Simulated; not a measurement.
# Cr on the Ca site in CaO: how the atoms around it move

Cr on the Ca site in CaO, a crystal with space group Fm3̄m: charge state +1, in a supercell of 54 atoms whose total spin moment was set to 1 μB. The atoms were relaxed with r²SCAN.

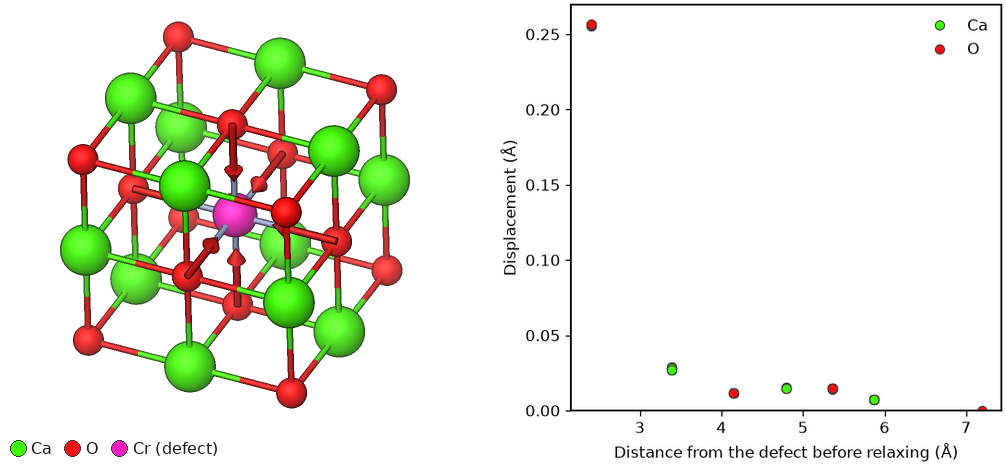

Left: the surroundings of the defect before relaxing, with arrows 6 times as long as the displacements. Right: how far each other atom moves.

The nearest neighbours of the Cr atom are six O. Their distance from it shrinks from 2.40 to 2.14 Å on average. The largest displacement of another atom is 0.26 Å; beyond 5.1 Å, half the shortest distance between a defect and its periodic image, no atom moves by more than 0.02 Å.

The run (relaxation of atoms, r2SCAN, spin-polarised, Ca26CrO27, 54 atoms, charge +1, k-mesh 1×1×1, cutoff 500 eV) took 3.5 min on 8 threads of Arm Neoverse V2, shared host.
